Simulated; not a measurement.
Single-point calculation, with input and output: TiOs

The run: single-point calculation of TiOs (Pm-3m, 2 atoms in the cell). Method and program: DFT, RPBE, plane waves, PAW, no spin polarisation.

The structure derives from an entry of the Crystallography Open Database. Figures and captions count atoms from 1; the log counts them from 0 in places.

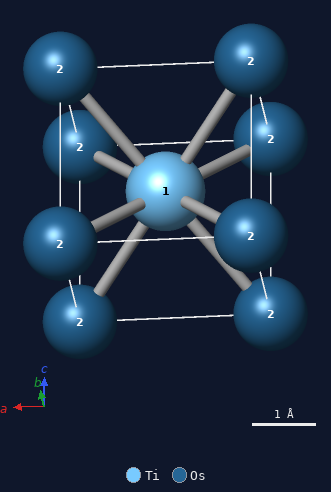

Fig. 1: The structure as given in the input (ball-and-stick view of the cell of the calculation, seen at an oblique angle; atoms are numbered from 1 in the order of the input). Near neighbours in the crystal (not all of them lie inside the picture): Ti has 8 Os at 2.65 Å; Os has 8 Ti at 2.65 Å.

## Input
```yaml
crystal:
  lattice:
    - [3.06178052691, 0.0, 0.0]
    - [0.0, 3.06178052691, 0.0]
    - [0.0, 0.0, 3.06178052691]
  atoms:
    - { symbol: Ti, position: [0.5, 0.5, 0.5] }
    - { symbol: Os, position: [0.0, 0.0, 0.0] }
kpoints:
  mp_grid: { grid: [12, 12, 12], shift: [0.5, 0.5, 0.5] }
scf:
  occupations: { method: fermi_dirac, width: 0.1 }
hamiltonian:
  xc: rpbe
  pseudopotentials: { kind: paw }
output:
  forces: true
  stress: true
  eigenvalues: true
  eigenstates:
    nscf_kmesh: { grid: [20, 20, 20] }
    de_dk: true
    e_range: [-14, 14]
  optics:
    e_range: [0, 25]
    de: 0.2
    sigma: 0.2
    bands: { spectra_wanted_up_to: 25 }
    nscf_kmesh: { grid: [20, 20, 20] }
    drude_damping: 0.03
checkpoint:
  write: ck
  write_wavefunctions: false
```

Run on 1 thread of Arm Neoverse V2, 128 GiB of memory available, shared host.

Launch command:
```bash
dft run input.yaml --threads 1 --pin off --max-ram 3072MiB --backend cpu --events-out ev --progress --plain --runs-dir out
```

## What the program printed
```
Engine: dft, aarch64-unknown-linux-gnu
Pseudopotentials: kind: paw
Pseudopotential: Ti, paw, valence charge 12, recommended cutoff 420 eV (normal), Ti.paw
Pseudopotential: Os, paw, valence charge 16, recommended cutoff 420 eV (normal), Os.paw
Functional definition: RPBE
  parameter kappa = 0.804
  parameter beta = 0.06672455060314922
  exchange = rpbe_x(kappa = kappa, mu = beta*pi^2/3)
  correlation = pbe_c(beta = beta)
Crystal: 2 atoms, lattice volume = 28.703 Å³
Basis set: ecut = 420 eV, 587 PW (Γ), exchange–correlation on 48×48×48 points (8 copies of the dense FFT grid, shifted against one another)
Bands: 18, of which v1, the nominal top of the filled ones, is band 14 counted from 1 (13 counted from 0)
Symmetry: 48 space group operations
Space group: Pm-3m (ITA 221), of the structure as read, at distance tolerance 3.1e-5 Å
k-points: 56 of 1728
Non-local potential: Ti, projectors of the file, l = 0: 3, l = 1: 2, l = 2: 3, l = 3: 1
Non-local potential: Os, projectors of the file, l = 0: 3, l = 1: 2, l = 2: 2, l = 3: 1
PAW form: soft (Blöchl's): semilocal exchange-correlation on the pseudo side does not see the compensation charge
PAW frozen core: Ti, regenerated for the run's functional, and the local potential with it (the file was generated under x = pbe(κ = 0.804, μ = 0.2195149727645171), c = pbe(β = 0.06672455060314922))
PAW frozen core: Os, regenerated for the run's functional, and the local potential with it (the file was generated under x = pbe(κ = 0.804, μ = 0.2195149727645171), c = pbe(β = 0.06672455060314922))
PAW one-centre angular grid: Ti, 590 points (default); XC on 64 Gauss nodes
PAW one-centre angular grid: Os, 590 points (default); XC on 64 Gauss nodes
Initial density: superposition of atomic densities (neutral atoms: chi_scale 0, normalization atom), corrected by the library's trained network
Initial wavefunctions: pseudopotential atomic-orbital guess
Functional: x = rpbe, c = pbe(β = 0.06672455060314922)
SCF iter   1: F=—  HF=-13903.083758 eV  |F-HF|=—  |Δ(HF+E_count)|=         —  Δρ=4.36e-3  dr2=7.56e-3  ethr=1.77e-3  ⟨swp⟩=4.2  Hψ=3939  notcnv=0
preconditioner: auto → none  [metal: Δε(μ)=0.026 eV  Ē_g=5.056 eV  σ=0.100 eV  W_gap=0.07  n_scr=6 (ndim 8)  ℏωp=24.0 eV  f_vac=0.000  D(μ)=0.49/eV (n_scr^D=0)  sad-step TF]
SCF iter   2: F=—  HF=-13903.083826 eV  |F-HF|=—  |Δ(HF+E_count)|=   6.83e-5  Δρ=3.02e-3  dr2=4.22e-3  ethr=2.70e-5  ⟨swp⟩=1.0  Hψ=1456  notcnv=0
SCF iter   3: F=—  HF=-13903.083476 eV  |F-HF|=—  |Δ(HF+E_count)|=   3.49e-4  Δρ=4.85e-4  dr2=7.95e-5  ethr=1.51e-5  ⟨swp⟩=1.9  Hψ=1077  notcnv=0
SCF iter   4: F=—  HF=-13903.083467 eV  |F-HF|=—  |Δ(HF+E_count)|=   9.62e-6  Δρ=1.51e-4  dr2=1.99e-6  ethr=2.84e-7  ⟨swp⟩=2.7  Hψ=1660  notcnv=0
SCF iter   5: F=—  HF=-13903.083475 eV  |F-HF|=—  |Δ(HF+E_count)|=   7.85e-6  Δρ=9.50e-6  dr2=8.27e-9  ethr=7.12e-9  ⟨swp⟩=2.7  Hψ=1713  notcnv=0
SCF iter   6: F=—  HF=-13903.083475 eV  |F-HF|=—  |Δ(HF+E_count)|=   6.72e-9  Δρ=1.43e-6  dr2=3.47e-10  ethr=2.95e-11  ⟨swp⟩=2.7  Hψ=1728  notcnv=0
SCF iter   7: F=-13903.083475 eV  HF=-13903.083475 eV  |F-HF|=3.64e-12  |Δ(HF+E_count)|=  1.13e-10  Δρ=1.40e-7  dr2=2.03e-12  ethr=1.00e-12  ⟨swp⟩=4.0  Hψ=4229  notcnv=0
SCF 1 converged in 7 iterations: F = -13903.083475 eV  dr2 = 2.03e-12
  greatest PAW one-centre occupation: 1.000 electrons in one spin orbital (limit 2), on the Os atom at site 1 (counted from 0), in its partial waves of l = 0
```

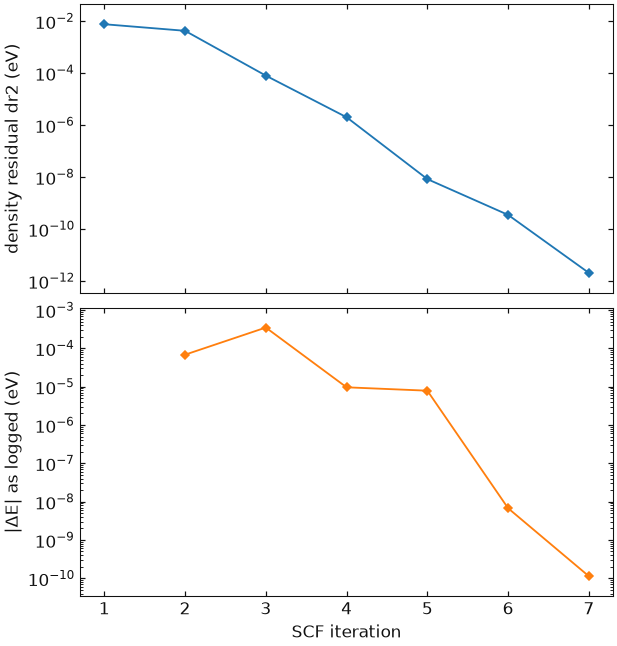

Fig. 2: Convergence of the self-consistent field: density residual dr2 and size of the energy change against the SCF iteration. The residual falls at every step.

```
NSCF: frozen V_eff on 286 k-points
Optics k sum: 0 of 286 k-points
Optics k sum: 15 of 286 k-points
Optics k sum: 29 of 286 k-points
Optics k sum: 43 of 286 k-points
Optics k sum: 58 of 286 k-points
Optics k sum: 72 of 286 k-points
Optics k sum: 86 of 286 k-points
Optics k sum: 101 of 286 k-points
Optics k sum: 115 of 286 k-points
Optics k sum: 129 of 286 k-points
Optics k sum: 143 of 286 k-points
Optics k sum: 158 of 286 k-points
Optics k sum: 172 of 286 k-points
Optics k sum: 186 of 286 k-points
Optics k sum: 201 of 286 k-points
Optics k sum: 215 of 286 k-points
Optics k sum: 229 of 286 k-points
Optics k sum: 244 of 286 k-points
Optics k sum: 258 of 286 k-points
Optics k sum: 272 of 286 k-points
Optics k sum: 286 of 286 k-points
Optics k sum: 0 of 286 k-points
Optics k sum: 15 of 286 k-points
Optics k sum: 29 of 286 k-points
Optics k sum: 43 of 286 k-points
Optics k sum: 58 of 286 k-points
Optics k sum: 72 of 286 k-points
Optics k sum: 86 of 286 k-points
Optics k sum: 101 of 286 k-points
Optics k sum: 115 of 286 k-points
Optics k sum: 129 of 286 k-points
Optics k sum: 143 of 286 k-points
Optics k sum: 158 of 286 k-points
Optics k sum: 172 of 286 k-points
Optics k sum: 186 of 286 k-points
Optics k sum: 201 of 286 k-points
Optics k sum: 215 of 286 k-points
Optics k sum: 229 of 286 k-points
Optics k sum: 244 of 286 k-points
Optics k sum: 258 of 286 k-points
Optics k sum: 272 of 286 k-points
Optics k sum: 286 of 286 k-points
Optics k sum: 0 of 286 k-points
Optics k sum: 15 of 286 k-points
Optics k sum: 29 of 286 k-points
Optics k sum: 43 of 286 k-points
Optics k sum: 58 of 286 k-points
Optics k sum: 72 of 286 k-points
Optics k sum: 86 of 286 k-points
Optics k sum: 101 of 286 k-points
Optics k sum: 115 of 286 k-points
Optics k sum: 129 of 286 k-points
Optics k sum: 143 of 286 k-points
Optics k sum: 158 of 286 k-points
Optics k sum: 172 of 286 k-points
Optics k sum: 186 of 286 k-points
Optics k sum: 201 of 286 k-points
Optics k sum: 215 of 286 k-points
Optics k sum: 229 of 286 k-points
Optics k sum: 244 of 286 k-points
Optics k sum: 258 of 286 k-points
Optics k sum: 272 of 286 k-points
Optics k sum: 286 of 286 k-points
NSCF: frozen V_eff on 286 k-points
output.optics: what the bands over the 41 summed would add to eps1, eps2 and the energy-loss function is held between a lower and an upper bound (6 Lanczos steps). eps1, eps2 and their loss function (loss_summed_bands) are given on every row as the summed bands alone make them. Along an axis, on a row where the two bounds hold the loss function to about 1 % of the greater of itself and 0.5 % of |1/eps|, its cell (loss_completed) is given, with the completed eps1 and eps2 that it is formed of (a cell that is left empty reads nan in the table and null in the record). The two bounds hold it so along every axis on all 125 rows up to 25.000 eV. The run works to bound the rows up to 25.000 eV and no higher ones: a peak of the loss function over that energy may be left empty with no warning. To have the run work for it, set output.optics.bands.spectra_wanted_up_to to a higher energy. perfect_screening_sum, loss_f_sum_n_eff and, beside carriers, perfect_screening_limit are those of loss_summed_bands: over the bounded function the two sums would run over rows that are not all bounded, and lack what the bands left out lay past the top of the energy grid. Bounded is said of the bands left out alone, which are those that the basis at basis.ecutwfc holds: it says nothing of that cutoff, of the k-point mesh, of what the sum inside its cells errs by (eps2_relative_error), of the factors of all_electron_strengths, nor of how far the SCF is converged. The bands left out are taken at the k-points, and what their mean over the points' cells stands off that by is in neither bound: the run's estimate of it, which the test of a row counts in, is 0.02 % of |eps| at the most among the values given; where the mean stood off by over 0.5 % the points' spread read 0.1 to 3 times that
SCF converged after 7 iterations
Free energy (F): -13903.083475 eV
Harris-Foulkes:  -13903.083475 eV  (|F-HF|=3.64e-12)
Internal energy: -13903.067784 eV  (E = F + TS)
E sigma→0 (E₀):  -13903.075629 eV
Entropy (-TS):   -0.015691 eV (-7.846 meV/atom)
Fermi energy:    20.899489 eV
--- Per-component energies (eV) ---
  E_band       = -211.454986
  E_kinetic    = 838.352913
  E_local      = -1550.859177  (includes V_loc(G=0)·N_el)
  E_nonlocal   = 2.305020
  E_hartree    = 642.837000
  E_xc         = -366.630634
  E_vxc        = -408.625182  (∫ρ·V_xc dr)
  E_paw        = -10076.084381  (= ΣΔE_a)
  E_vpaw       = -378.302643  (= ΣTr[D̂ρ^β])
  E_aug_tail   = 0.000044  (compensation charges beyond the density's cutoff)
  E_ewald      = -3392.912541
  E_core_change = -0.076027  (= ΣΔE_core)
  E_smearing   = -0.015691  (= −TS)
  E_closure    = -0.000000  (closes the sum)
  Σ components = -13903.083475   (vs F -13903.083475, Δ=0.00e0)
--- Forces (eV/Å), atoms counted from 1 ---
  atom   1  Ti     0.00000000     0.00000000    -0.00000000
  atom   2  Os    -0.00000000     0.00000000     0.00000000
  max |Σ_I F_I| component: 2.50e-30 eV/Å
--- Stress (GPa, compression-positive) ---
       12.566404      -0.000000       0.000000
       -0.000000      12.566404       0.000000
        0.000000       0.000000      12.566404
  P = ⅓ Tr σ = 12.5664 GPa (125.664 kbar)
--- Band table (eV; the first three rows and the last of 56) ---
  k-point 0: bands = ["-65.0503", "-36.1804", "-24.4564", "-24.4564", "-24.4550", "-12.2678", "-12.2639", "-12.2639", "12.3783", "15.5423", "15.5423", "19.4626", "19.4626", "19.5986", "22.7563", "22.7563", "24.2031", "24.5515"]
  k-point 1: bands = ["-65.0495", "-36.1781", "-24.4754", "-24.4538", "-24.4530", "-12.3010", "-12.2657", "-12.2644", "12.6806", "15.6853", "15.7746", "19.3597", "19.3993", "19.7464", "22.4642", "22.8713", "23.5445", "23.9554"]
  k-point 2: bands = ["-65.0481", "-36.1742", "-24.5086", "-24.4494", "-24.4489", "-12.3611", "-12.2658", "-12.2653", "13.2451", "15.9608", "16.1947", "19.2559", "19.2956", "19.9479", "21.9416", "22.8068", "23.0664", "23.1631"]
  k-point 55: bands = ["-65.0327", "-36.1142", "-24.5804", "-24.5797", "-24.5797", "-12.4715", "-12.4715", "-12.4690", "17.0402", "17.1318", "17.1318", "19.1822", "19.2409", "19.2409", "22.3039", "22.3039", "23.9497", "23.9497"]
--- Fermi surface from the table of eigenstates, both spin states counted (twice the sheets' area in a run without spin) ---
  How far the three rows differ hints at the mesh's error and does not bound it.
  reading                E - E_F (eV)   area (Å⁻²)  resistivity times mean free path along x, y, z (Ω·m²), under one mean free path over the surface
  by tetrahedra               -0.0238       15.564  1.9643e-15  1.9643e-15  1.9643e-15
  by the states' slopes       -0.0046       16.677  1.8331e-15  1.8331e-15  1.8331e-15
  on every second point       -0.0489       12.738  2.4000e-15  2.4000e-15  2.4000e-15
```

## Summary

| quantity | value |
| --- | --- |
| outcome | converged |
| space group (tolerance 0.01 Å) | Pm-3m (221) |
| electrons treated | 28 |
| free energy | −13903.0835 eV |
| Fermi energy | 20.899 eV |
| pressure | 12.57 GPa |
| largest force (length of the vector) | under 0.001 eV/Å |
| wall time | 2.6 min |
| peak memory | 1.2 GiB |

## Remarks

Settings chosen away from the usual ones: hamiltonian.xc = "rpbe", kpoints.mp_grid.shift = [0.5, 0.5, 0.5]. The program warns: the optical spectrum is taken on partly filled bands. Spin–orbit coupling is left out, which matters for Os. The cell is under a pressure of 12.6 GPa at this level, so it is not at its equilibrium volume.
